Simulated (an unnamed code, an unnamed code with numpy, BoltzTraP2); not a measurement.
# RbCl: Seebeck coefficient, 900 K against p-type doping, fitted and tested on a withheld row

System: RbCl, 1 Rb and 1 Cl in the cell, space group Pm-3m. Cell as run: a = 3.785, b = 3.785, c = 3.785 Å, angles 90.0, 90.0, 90.0°, 2 atoms. From the study “Carriers in RbCl”.

Method: DFT LDA, scalar-relativistic, plane waves, PAW (unnamed code). Settings shared by all rows: cutoff 420 eV. At 300 K and 1e18 cm⁻³ the holes give a Lorenz number of 2.26e-8 V²/K², against 1.86e-8 for one parabolic band: non-parabolic or further bands raise it, and so does an edge that the interpolation resolves poorly, so the value is rough. Semilocal functionals usually give gaps that are too small, and light masses that are too light along with them. Spin–orbit coupling is left out, which can shift and split bands of the heavier elements.

Boltzmann transport in rigid bands with a constant relaxation time, without phonon drag. Mean of the diagonal.

The table, with one value held back:

```csv
p-type doping (cm⁻³),"Seebeck coefficient, 900 K (μV/K)"
1.000e17,1098.6
1.000e18,?
3.000e18,805.5
1.000e19,701.8
3.000e19,607.2
1.000e20,503.7
3.000e20,409.7
1.000e21,308.1
```

Q: Fit the rows given and predict the Seebeck coefficient, 900 K at p-type doping = 1.000e18 cm⁻³.

**Law.** For a non-degenerate semiconductor the Seebeck coefficient moves by (k/e) ln 10 = 198 μV/K for each decade of carriers, a straight line in log10 n. Only rows with |S| over 200 μV/K (a picked bound, near the onset of degeneracy) and past any maximum of |S| are used. In symbols, S = c0 + c1 log10 n, with Seebeck coefficient, 900 K in μV/K.

**Fit.** Least squares on 7 rows: the means are 19.3473 for log10 n and 633.514 for the value; the sums about the means are Sxx = 10.8383 and Sxy = -2143.89. So c1 = Sxy/Sxx = -197.806 and c0 = 633.514 − c1 × 19.3473 = 4460.52.

```csv
p-type doping (cm⁻³),log10 n,computed,fit,computed − fit
1.000e17,17,1098.6,1097.82,0.78
3.000e18,18.477,805.5,805.66,-0.16
1.000e19,19,701.8,702.21,-0.41
3.000e19,19.477,607.2,607.85,-0.65
1.000e20,20,503.7,504.40,-0.70
3.000e20,20.477,409.7,410.05,-0.35
1.000e21,21,308.1,306.59,1.51
```

The slope is -198 μV/K a decade, 100 % of the non-degenerate 198.

**Prediction.** At p-type doping = 1.000e18 cm⁻³, log10 n = 18, so the law predicts 900.01 μV/K. The computed value is 900.2 μV/K, 0.19 above the prediction (under 0.1 % of it). The row lies between fitted rows, so this is an interpolation. The miss is smaller than the rms residual of the fit, 0.77.

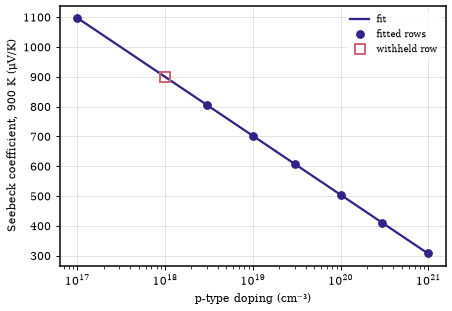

The rows, the fitted law and the withheld row.

Measured cost of this study's runs, whether or not they are used above (unnamed code, LDA, RbCl, 2 atoms, cutoff 420 eV), all on 2 threads of Arm Neoverse V2, shared host:

| run | k-mesh | dense mesh | runs | wall time |
| --- | --- | --- | --- | --- |
| SCF | 4×4×4 | – | 1 | 0.38 s |
| cell relaxation | 6×6×6 | – | 3 | 1 to 2.6 s each |
| SCF, dense-mesh levels and bands, from a saved state | 6×6×6 | 18×18×18 | 1 | 3.4 s |
| SCF and states at listed k-points, from a saved state | 6×6×6 | – | 1 | 3.4 s |

[Launcher and loader lines and one remark on files are left out of these logs.]

[Logs are printed without paths, hosts, clocks, repeated set-up lines and the standing remarks that a program may print on its own settings, such as how far it seeks lower states.]

[Hosts, paths, dates, database ids (printed as entryN), source tags and the programs' standing remarks are cut or masked in the printed files.]
